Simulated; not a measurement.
# AlN (P6_3mc): the host for defect calculations, part 3 of 3

Aim: the runs on the perfect crystal AlN (P6_3mc) that a defect calculation needs first.

Plane-wave PAW DFT, PBE; relaxation of the host's cell and atoms (the session's first sound run).

So far. Step 3 (Dielectric tensors of the host): The principal values of the electronic dielectric tensor are 4.48, 4.48 and 4.70. The principal values of the static dielectric tensor are 8.29, 8.29 and 9.84.

### 7. Defect free supercell relaxed from displaced atoms

This step: plane-wave PAW DFT, PBE; relaxation of the defect-free supercell from random displacements, a test of the host's stability.

Contents of pristine.rattled/input.yaml:

```yaml
crystal:
  lattice:
    - [9.3908849774, 5.4218299696, 0.0]
    - [-9.3908849774, 5.4218299696, 0.0]
    - [0.0, 0.0, 10.0355826742]
  atoms:
    - { symbol: Al, position: [0.0, 0.1666666666, 0.2501094868] }
    - { symbol: Al, position: [0.1666666666, 0.0, 0.2501094868] }
    - { symbol: Al, position: [0.3333333334, 0.3333333333, 0.2501094868] }
    - { symbol: Al, position: [0.0, 0.3333333334, 0.5001094815] }
    - { symbol: Al, position: [0.1666666666, 0.1666666667, 0.5001094815] }
    - { symbol: Al, position: [0.3333333334, 0.0, 0.5001094815] }
    - { symbol: "N", position: [0.0, 0.3333333334, 0.1908855162] }
    - { symbol: "N", position: [0.1666666666, 0.1666666667, 0.1908855162] }
    - { symbol: "N", position: [0.3333333334, 0.0, 0.1908855162] }
    - { symbol: "N", position: [0.0, 0.1666666666, 0.4408855154] }
    - { symbol: "N", position: [0.1666666666, 0.0, 0.4408855154] }
    - { symbol: "N", position: [0.3333333334, 0.3333333333, 0.4408855154] }
    - { symbol: Al, position: [0.0, 0.1666666666, 0.7501094868] }
    - { symbol: Al, position: [0.1666666666, 0.0, 0.7501094868] }
    - { symbol: Al, position: [0.3333333334, 0.3333333333, 0.7501094868] }
    - { symbol: Al, position: [0.0, 0.3333333334, 1.0001094815] }
    - { symbol: Al, position: [0.1666666666, 0.1666666667, 1.0001094815] }
    - { symbol: Al, position: [0.3333333334, 0.0, 1.0001094815] }
    - { symbol: "N", position: [0.0, 0.3333333334, 0.6908855163] }
    - { symbol: "N", position: [0.1666666666, 0.1666666667, 0.6908855163] }
    - { symbol: "N", position: [0.3333333334, 0.0, 0.6908855163] }
    - { symbol: "N", position: [0.0, 0.1666666666, 0.9408855154] }
    - { symbol: "N", position: [0.1666666666, 0.0, 0.9408855154] }
    - { symbol: "N", position: [0.3333333334, 0.3333333333, 0.9408855154] }
    - { symbol: Al, position: [0.0, 0.6666666666, 0.2501094868] }
    - { symbol: Al, position: [0.1666666666, 0.5, 0.2501094868] }
    - { symbol: Al, position: [0.3333333334, 0.8333333333, 0.2501094868] }
    - { symbol: Al, position: [0.0, 0.8333333333, 0.5001094815] }
    - { symbol: Al, position: [0.1666666666, 0.6666666667, 0.5001094815] }
    - { symbol: Al, position: [0.3333333334, 0.5, 0.5001094815] }
    - { symbol: "N", position: [0.0, 0.8333333333, 0.1908855162] }
    - { symbol: "N", position: [0.1666666666, 0.6666666667, 0.1908855162] }
    - { symbol: "N", position: [0.3333333334, 0.5, 0.1908855162] }
    - { symbol: "N", position: [0.0, 0.6666666666, 0.4408855154] }
    - { symbol: "N", position: [0.1666666666, 0.5, 0.4408855154] }
    - { symbol: "N", position: [0.3333333334, 0.8333333333, 0.4408855154] }
    - { symbol: Al, position: [0.0, 0.6666666666, 0.7501094868] }
    - { symbol: Al, position: [0.1666666666, 0.5, 0.7501094868] }
    - { symbol: Al, position: [0.3333333334, 0.8333333333, 0.7501094868] }
    - { symbol: Al, position: [0.0, 0.8333333333, 1.0001094815] }
    - { symbol: Al, position: [0.1666666666, 0.6666666667, 1.0001094815] }
    - { symbol: Al, position: [0.3333333334, 0.5, 1.0001094815] }
    - { symbol: "N", position: [0.0, 0.8333333333, 0.6908855163] }
    - { symbol: "N", position: [0.1666666666, 0.6666666667, 0.6908855163] }
    - { symbol: "N", position: [0.3333333334, 0.5, 0.6908855163] }
    - { symbol: "N", position: [0.0, 0.6666666666, 0.9408855154] }
    - { symbol: "N", position: [0.1666666666, 0.5, 0.9408855154] }
    - { symbol: "N", position: [0.3333333334, 0.8333333333, 0.9408855154] }
    - { symbol: Al, position: [0.5, 0.1666666666, 0.2501094868] }
    - { symbol: Al, position: [0.6666666666, 0.0, 0.2501094868] }
    - { symbol: Al, position: [0.8333333333, 0.3333333333, 0.2501094868] }
    - { symbol: Al, position: [0.5, 0.3333333334, 0.5001094815] }
    - { symbol: Al, position: [0.6666666666, 0.1666666667, 0.5001094815] }
    - { symbol: Al, position: [0.8333333333, 0.0, 0.5001094815] }
    - { symbol: "N", position: [0.5, 0.3333333334, 0.1908855162] }
    - { symbol: "N", position: [0.6666666666, 0.1666666667, 0.1908855162] }
    - { symbol: "N", position: [0.8333333333, 0.0, 0.1908855162] }
    - { symbol: "N", position: [0.5, 0.1666666666, 0.4408855154] }
    - { symbol: "N", position: [0.6666666666, 0.0, 0.4408855154] }
    - { symbol: "N", position: [0.8333333333, 0.3333333333, 0.4408855154] }
    - { symbol: Al, position: [0.5, 0.1666666666, 0.7501094868] }
    - { symbol: Al, position: [0.6666666666, 0.0, 0.7501094868] }
    - { symbol: Al, position: [0.8333333333, 0.3333333333, 0.7501094868] }
    - { symbol: Al, position: [0.5, 0.3333333334, 1.0001094815] }
    - { symbol: Al, position: [0.6666666666, 0.1666666667, 1.0001094815] }
    - { symbol: Al, position: [0.8333333333, 0.0, 1.0001094815] }
    - { symbol: "N", position: [0.5, 0.3333333334, 0.6908855163] }
    - { symbol: "N", position: [0.6666666666, 0.1666666667, 0.6908855163] }
    - { symbol: "N", position: [0.8333333333, 0.0, 0.6908855163] }
    - { symbol: "N", position: [0.5, 0.1666666666, 0.9408855154] }
    - { symbol: "N", position: [0.6666666666, 0.0, 0.9408855154] }
    - { symbol: "N", position: [0.8333333333, 0.3333333333, 0.9408855154] }
    - { symbol: Al, position: [0.5, 0.6666666666, 0.2501094868] }
    - { symbol: Al, position: [0.6666666666, 0.5, 0.2501094868] }
    - { symbol: Al, position: [0.8333333333, 0.8333333333, 0.2501094868] }
    - { symbol: Al, position: [0.5, 0.8333333333, 0.5001094815] }
    - { symbol: Al, position: [0.6666666666, 0.6666666667, 0.5001094815] }
    - { symbol: Al, position: [0.8333333333, 0.5, 0.5001094815] }
    - { symbol: "N", position: [0.5, 0.8333333333, 0.1908855162] }
    - { symbol: "N", position: [0.6666666666, 0.6666666667, 0.1908855162] }
    - { symbol: "N", position: [0.8333333333, 0.5, 0.1908855162] }
    - { symbol: "N", position: [0.5, 0.6666666666, 0.4408855154] }
    - { symbol: "N", position: [0.6666666666, 0.5, 0.4408855154] }
    - { symbol: "N", position: [0.8333333333, 0.8333333333, 0.4408855154] }
    - { symbol: Al, position: [0.5, 0.6666666666, 0.7501094868] }
    - { symbol: Al, position: [0.6666666666, 0.5, 0.7501094868] }
    - { symbol: Al, position: [0.8333333333, 0.8333333333, 0.7501094868] }
    - { symbol: Al, position: [0.5, 0.8333333333, 1.0001094815] }
    - { symbol: Al, position: [0.6666666666, 0.6666666667, 1.0001094815] }
    - { symbol: Al, position: [0.8333333333, 0.5, 1.0001094815] }
    - { symbol: "N", position: [0.5, 0.8333333333, 0.6908855163] }
    - { symbol: "N", position: [0.6666666666, 0.6666666667, 0.6908855163] }
    - { symbol: "N", position: [0.8333333333, 0.5, 0.6908855163] }
    - { symbol: "N", position: [0.5, 0.6666666666, 0.9408855154] }
    - { symbol: "N", position: [0.6666666666, 0.5, 0.9408855154] }
    - { symbol: "N", position: [0.8333333333, 0.8333333333, 0.9408855154] }
basis:
  ecutwfc: 420
  xc_grid: 2
hamiltonian:
  xc: pbe
kpoints:
  mp_grid: { grid: [1, 1, 1] }
scf:
  occupations: { method: fermi_dirac, width: 0.01 }
  max_iter: 80
output:
  forces: true
relax:
  f_tol: 0.01
  max_steps: 120
  random_displacement: { amplitude: 0.08, seed: 7876 }
checkpoint:
  write: "../pristine.rattled.run"
  compress: false
  write_wavefunctions: false
  write_every: 100000
```

Launch:

```bash
$ dft run input.yaml --threads 4 --pin off --max-ram 9420MiB --backend cpu --events-out ev --progress --plain --runs-dir out
```

Numbers of over 12 decimals in the logs are rounded to 6 here.

Output:

```text
[...]
Crystal: 96 atoms, lattice volume = 1021.939 Å³
Basis set: ecut = 420 eV, 20001 PW (Γ), exchange–correlation on 150×150×144 points (8 copies of the dense FFT grid, shifted against one another)
Bands: 288, of which v1, the nominal top of the filled ones, is band 192 counted from 1 (191 counted from 0)
Symmetry: 1 space group operations
k-points: 1
[...]
SCF iter   1: F=—  HF=-44357.908522 eV  |F-HF|=—  |Δ(HF+E_count)|=         —  Δρ=1.08e-3  dr2=1.74e-2  ethr=1.77e-3  ⟨swp⟩=6.0  Hψ=1325  notcnv=0  defer=39
[...]
SCF iter   6: F=-44357.909722 eV  HF=-44357.909722 eV  |F-HF|=2.37e-7  |Δ(HF+E_count)|=   7.32e-7  Δρ=8.43e-6  dr2=6.85e-7  ethr=6.51e-10  ⟨swp⟩=3.0  Hψ=676  notcnv=0
SCF 1 converged in 6 iterations: F = -44357.909722 eV  dr2 = 6.85e-7
[...]
relax step   1: F+E_penalty+E_count = -44357.90972173 eV  Δ(F+E_penalty+E_count) = +0.000e0 eV  max|allowed force component| = 3.279e0 eV/Å  Δτ_max = 0.0000 Å  (6 SCF iters, dr2 threshold 2.50e-6 eV, accepted)
[...]
relax step   2: F+E_penalty+E_count = -44361.90624841 eV  Δ(F+E_penalty+E_count) = -3.997e0 eV  max|allowed force component| = 1.771e0 eV/Å  Δτ_max = 0.0806 Å  (6 SCF iters, dr2 threshold 1.00e-4 eV, accepted)
relax step   3: F+E_penalty+E_count = -44363.71732568 eV  Δ(F+E_penalty+E_count) = -1.811e0 eV  max|allowed force component| = 4.002e-2 eV/Å  Δτ_max = 0.0721 Å  (5 SCF iters, dr2 threshold 1.00e-4 eV, accepted)
relax step   4: F+E_penalty+E_count = -44363.71736043 eV  Δ(F+E_penalty+E_count) = -3.475e-5 eV  max|allowed force component| = 3.990e-2 eV/Å  Δτ_max = 0.0000 Å  (5 SCF iters, accepted)
SCF iter   1: F=—  HF=-44363.719284 eV  |F-HF|=—  |Δ(HF+E_count)|=         —  Δρ=1.60e-4  dr2=2.93e-4  ethr=1.53e-6  ⟨swp⟩=2.0  Hψ=533  notcnv=0  defer=87
[...]
SCF iter   5: F=-44363.717819 eV  HF=-44363.717819 eV  |F-HF|=2.31e-8  |Δ(HF+E_count)|=   7.45e-8  Δρ=1.99e-6  dr2=3.81e-8  ethr=2.60e-11  ⟨swp⟩=3.0  Hψ=676  notcnv=0
SCF 5 converged in 5 iterations: F = -44363.717819 eV  dr2 = 3.81e-8
relax step   5: F+E_penalty+E_count = -44363.71781898 eV  Δ(F+E_penalty+E_count) = -4.586e-4 eV  max|allowed force component| = 4.336e-4 eV/Å  Δτ_max = 0.0020 Å  (5 SCF iters, accepted)
SCF converged after 5 iterations
Free energy (F): -44363.717819 eV
[...]
Internal energy: -44363.717819 eV  (E = F + TS)
E sigma→0 (E₀):  -44363.717819 eV
Fermi energy:    8.967155 eV
[...]
--- Forces (eV/Å), atoms counted from 1 ---
  atom   1  Al    -0.00006375     0.00007758     0.00004792
  atom   2  Al     0.00014146     0.00004415    -0.00002474
  atom   3  Al    -0.00018821     0.00005047     0.00000197
  atom   4  Al    -0.00004104     0.00021339     0.00000421
  atom   5  Al    -0.00008615     0.00005788     0.00020225
  atom   6  Al    -0.00006495    -0.00003615     0.00014760
  atom   7  N     -0.00012927     0.00013408     0.00005291
  atom   8  N      0.00004453     0.00010100     0.00013691
  atom   9  N     -0.00006819     0.00008131     0.00010912
  atom  10  N      0.00004753    -0.00015420    -0.00017644
  atom  11  N      0.00000479     0.00019026    -0.00014458
  atom  12  N     -0.00013459    -0.00013360    -0.00024778
  atom  13  Al    -0.00004323    -0.00005154    -0.00000054
  atom  14  Al     0.00007344    -0.00014265     0.00001382
  atom  15  Al     0.00015410    -0.00001571    -0.00019786
  atom  16  Al    -0.00002049     0.00003883    -0.00005716
  atom  17  Al     0.00006981    -0.00013115    -0.00003623
  atom  18  Al    -0.00005698     0.00005132    -0.00025240
  atom  19  N     -0.00012582    -0.00000809    -0.00010490
  atom  20  N      0.00011605     0.00002859    -0.00010723
  atom  21  N      0.00005882     0.00000132     0.00003580
  atom  22  N     -0.00003443     0.00028251    -0.00015626
  atom  23  N     -0.00012113    -0.00016926     0.00013546
  atom  24  N      0.00012194     0.00003152     0.00018281
  atom  25  Al    -0.00018137    -0.00006023     0.00027043
  atom  26  Al     0.00011065    -0.00002053    -0.00000153
  atom  27  Al     0.00004300     0.00018155    -0.00007045
  atom  28  Al    -0.00006799    -0.00011437     0.00007956
  atom  29  Al    -0.00013734     0.00004184     0.00014625
  atom  30  Al    -0.00003020    -0.00017653     0.00009516
  atom  31  N     -0.00003765     0.00016327     0.00001230
  atom  32  N     -0.00001083     0.00008883    -0.00008616
  atom  33  N     -0.00000515    -0.00001671    -0.00005194
  atom  34  N     -0.00002995    -0.00002268    -0.00038723
  atom  35  N     -0.00001178    -0.00005224    -0.00014310
  atom  36  N     -0.00003589     0.00000540     0.00000623
  atom  37  Al     0.00000909    -0.00004787     0.00021463
  atom  38  Al    -0.00007950    -0.00009209    -0.00000381
  atom  39  Al    -0.00021304    -0.00010541    -0.00007456
  atom  40  Al    -0.00002428     0.00009153     0.00012590
[...]
atom  85  Al     0.00003996     0.00003955     0.00016139
  atom  86  Al    -0.00001574    -0.00043410    -0.00003070
  atom  87  Al     0.00001005    -0.00016505     0.00017491
  atom  88  Al     0.00008018    -0.00003165     0.00007603
  atom  89  Al     0.00003639     0.00003944    -0.00006671
  atom  90  Al     0.00009942     0.00005899    -0.00006045
  atom  91  N     -0.00001580    -0.00006256    -0.00006460
  atom  92  N      0.00016591    -0.00012821    -0.00017472
  atom  93  N     -0.00001524     0.00003857     0.00000866
  atom  94  N      0.00013096    -0.00010526    -0.00001871
  atom  95  N      0.00015371    -0.00006983     0.00024675
  atom  96  N      0.00000657     0.00008941    -0.00014486
  max |Σ_I F_I| component: 9.72e-4 eV/Å
--- Relaxed structure (5 steps of the walk, 5 accepted, 0 SCFs on fresh bases) ---
  F+E_penalty+E_count = -44363.71781898 eV   max|allowed force component| = 4.336e-4 eV/Å
  atoms:
    - { symbol: Al, position: [-5.631206430532776e-5, 0.166590, 0.251604] }
    - { symbol: Al, position: [0.166609, -7.645490913034403e-5, 0.251604] }
    - { symbol: Al, position: [0.333278, 0.333256, 0.251605] }
    - { symbol: Al, position: [-5.476500989198829e-5, 0.333258, 0.501606] }
    - { symbol: Al, position: [0.166613, 0.166592, 0.501604] }
    - { symbol: Al, position: [0.333279, -7.498785193693625e-5, 0.501603] }
    - { symbol: N, position: [-5.691302173752022e-5, 0.333256, 0.192461] }
    - { symbol: N, position: [0.166610, 0.166590, 0.192461] }
    - { symbol: N, position: [0.333276, -7.667506401207169e-5, 0.192463] }
    - { symbol: N, position: [-5.309159571909028e-5, 0.166593, 0.442462] }
    - { symbol: N, position: [0.166612, -7.521730019424688e-5, 0.442461] }
    - { symbol: N, position: [0.333281, 0.333259, 0.442463] }
    - { symbol: Al, position: [-5.3150386138928196e-5, 0.166594, 0.751606] }
    - { symbol: Al, position: [0.166616, -7.002484912248252e-5, 0.751604] }
    - { symbol: Al, position: [0.333280, 0.333263, 0.751606] }
    - { symbol: Al, position: [-5.736513374052232e-5, 0.333258, 1.001604] }
    - { symbol: Al, position: [0.166611, 0.166593, 1.001604] }
    - { symbol: Al, position: [0.333278, -7.431929489248867e-5, 1.001607] }
    - { symbol: N, position: [-5.296792492737179e-5, 0.333261, 0.692463] }
    - { symbol: N, position: [0.166613, 0.166595, 0.692462] }
    - { symbol: N, position: [0.333280, -7.232290962394528e-5, 0.692460] }
    - { symbol: N, position: [-5.774716406399538e-5, 0.166590, 0.942463] }
    - { symbol: N, position: [0.166613, -7.257905964512534e-5, 0.942461] }
    - { symbol: N, position: [0.333277, 0.333261, 0.942461] }
    - { symbol: Al, position: [-5.563330397223565e-5, 0.666591, 0.251603] }
    - { symbol: Al, position: [0.166610, 0.499924, 0.251605] }
    - { symbol: Al, position: [0.333276, 0.833256, 0.251605] }
    - { symbol: Al, position: [-5.277269540365781e-5, 0.833259, 0.501605] }
    - { symbol: Al, position: [0.166613, 0.666591, 0.501603] }
    - { symbol: Al, position: [0.333282, 0.499927, 0.501603] }
    - { symbol: N, position: [-5.67908150673202e-5, 0.833256, 0.192459] }
    - { symbol: N, position: [0.166610, 0.666590, 0.192461] }
    - { symbol: N, position: [0.333277, 0.499924, 0.192464] }
    - { symbol: N, position: [-5.31464781286517e-5, 0.666592, 0.442463] }
    - { symbol: N, position: [0.166613, 0.499925, 0.442462] }
    - { symbol: N, position: [0.333279, 0.833258, 0.442461] }
    - { symbol: Al, position: [-5.203673146525478e-5, 0.666595, 0.751602] }
    - { symbol: Al, position: [0.166615, 0.499928, 0.751604] }
    - { symbol: Al, position: [0.333281, 0.833261, 0.751604] }
    - { symbol: Al, position: [-5.543365535348732e-5, 0.833259, 1.001601] }
    - { symbol: Al, position: [0.166611, 0.666593, 1.001604] }
    - { symbol: Al, position: [0.333276, 0.499927, 1.001607] }
    - { symbol: N, position: [-5.05885703658282e-5, 0.833263, 0.692462] }
    - { symbol: N, position: [0.166615, 0.666594, 0.692460] }
    - { symbol: N, position: [0.333282, 0.499929, 0.692460] }
    - { symbol: N, position: [-5.581815398963963e-5, 0.666592, 0.942460] }
    - { symbol: N, position: [0.166610, 0.499926, 0.942462] }
    - { symbol: N, position: [0.333277, 0.833260, 0.942460] }
    - { symbol: Al, position: [0.499943, 0.166591, 0.251607] }
    - { symbol: Al, position: [0.666608, -7.661145506732137e-5, 0.251606] }
    - { symbol: Al, position: [0.833278, 0.333257, 0.251606] }
    - { symbol: Al, position: [0.499946, 0.333259, 0.501608] }
    - { symbol: Al, position: [0.666611, 0.166592, 0.501607] }
    - { symbol: Al, position: [0.833280, -7.390675277002545e-5, 0.501603] }
    - { symbol: N, position: [0.499943, 0.333256, 0.192460] }
    - { symbol: N, position: [0.666610, 0.166590, 0.192461] }
    - { symbol: N, position: [0.833276, -7.607886333937941e-5, 0.192463] }
    - { symbol: N, position: [0.499946, 0.166593, 0.442463] }
    - { symbol: N, position: [0.666611, -7.43487299584844e-5, 0.442462] }
    - { symbol: N, position: [0.833279, 0.333258, 0.442463] }
    - { symbol: Al, position: [0.499945, 0.166594, 0.751606] }
    - { symbol: Al, position: [0.666615, -6.972536235916316e-5, 0.751606] }
    - { symbol: Al, position: [0.833279, 0.333262, 0.751604] }
    - { symbol: Al, position: [0.499944, 0.333260, 1.001603] }
    - { symbol: Al, position: [0.666610, 0.166593, 1.001606] }
    - { symbol: Al, position: [0.833277, -7.563931706339178e-5, 1.001608] }
    - { symbol: N, position: [0.499947, 0.333262, 0.692463] }
    - { symbol: N, position: [0.666612, 0.166595, 0.692462] }
    - { symbol: N, position: [0.833281, -7.020709313998452e-5, 0.692460] }
    - { symbol: N, position: [0.499943, 0.166593, 0.942461] }
    - { symbol: N, position: [0.666611, -7.421029801202295e-5, 0.942462] }
    - { symbol: N, position: [0.833276, 0.333259, 0.942460] }
    - { symbol: Al, position: [0.499944, 0.666591, 0.251605] }
    - { symbol: Al, position: [0.666608, 0.499922, 0.251605] }
    - { symbol: Al, position: [0.833277, 0.833257, 0.251603] }
    - { symbol: Al, position: [0.499946, 0.833259, 0.501606] }
    - { symbol: Al, position: [0.666614, 0.666593, 0.501603] }
    - { symbol: Al, position: [0.833280, 0.499925, 0.501602] }
    - { symbol: N, position: [0.499942, 0.833256, 0.192460] }
    - { symbol: N, position: [0.666610, 0.666590, 0.192462] }
    - { symbol: N, position: [0.833276, 0.499924, 0.192464] }
    - { symbol: N, position: [0.499948, 0.666594, 0.442461] }
    - { symbol: N, position: [0.666613, 0.499925, 0.442462] }
    - { symbol: N, position: [0.833281, 0.833259, 0.442460] }
    - { symbol: Al, position: [0.499947, 0.666595, 0.751604] }
    - { symbol: Al, position: [0.666616, 0.499932, 0.751604] }
    - { symbol: Al, position: [0.833282, 0.833264, 0.751603] }
    - { symbol: Al, position: [0.499943, 0.833260, 1.001603] }
    - { symbol: Al, position: [0.666610, 0.666593, 1.001605] }
    - { symbol: Al, position: [0.833276, 0.499926, 1.001605] }
    - { symbol: N, position: [0.499948, 0.833263, 0.692462] }
    - { symbol: N, position: [0.666615, 0.666598, 0.692461] }
    - { symbol: N, position: [0.833280, 0.499928, 0.692460] }
    - { symbol: N, position: [0.499944, 0.666594, 0.942462] }
    - { symbol: N, position: [0.666611, 0.499928, 0.942460] }
    - { symbol: N, position: [0.833277, 0.833259, 0.942462] }
```

The job ended after 26 s (4 threads of Arm Neoverse V1, shared host; peak memory 1.1 GiB).

Step by step:

```
step  energy less that of the first step (eV)  largest force component (eV/Å)
   1                                   0.0000                          3.2789
   2                                  -3.9965                          1.7714
   3                                  -5.8076                          0.0400
   4                                  -5.8076                          0.0399
   5                                  -5.8081                          0.0004
```

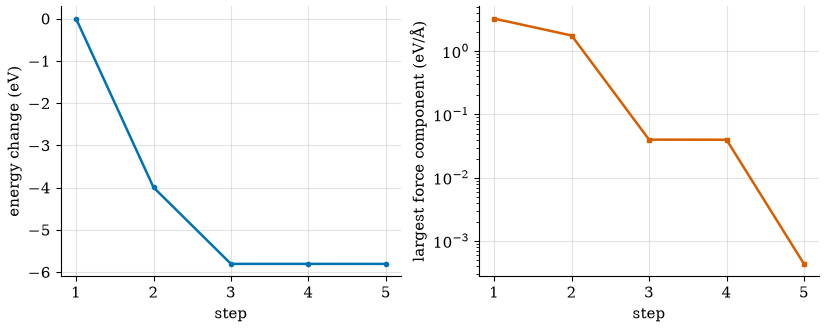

Energy and largest force along the relaxation.

The relaxation ends 61 meV an atom lower than the displaced start, with a largest force component of 4.3e-4 eV/Å.

### 8. Summary of results

```yaml
primitive_cell_vectors_lengths: 3.130, 3.130, 5.018 Å
electronic_dielectric_constant: principal values (4.48, 4.48, 4.70)
static_dielectric_constant: principal values (8.29, 8.29, 9.84)
gap_on_the_k_mesh_of_the_response_run_pbe: 4.03 eV
supercell_relaxed_in_its_symmetry_less_the_displaced_and_relaxed_one: 0.000 eV
energy_an_atom_at_the_zone_centre_alone_less_that_on_the_dense_mesh: 0.005 eV
```

In words: Step 7: The energy fell by 5.808 eV from the randomly displaced start; the atoms end within 0.005 Å of the sites as typed, once the mean shift is taken out. The displaced cell ends within 0.01 eV of the symmetric one relaxed in its symmetry, so no lower structure shows in this supercell. The k-mesh can miss the band edges, so this gap is an upper bound at this level. All at zero temperature.

[Logs are printed without paths, hosts, clocks, repeated set-up lines and the standing remarks that a program may print on its own settings, such as how far it seeks lower states.]

[Hosts, paths, dates, database ids (printed as entryN), source tags and the programs' standing remarks are cut or masked in the printed files.]

[Runs of the host that timed out are not shown.]

[For some hosts the program warned that the k-mesh of the response run may be too coarse for force constants and the static dielectric constant; such warnings are not always shown.]
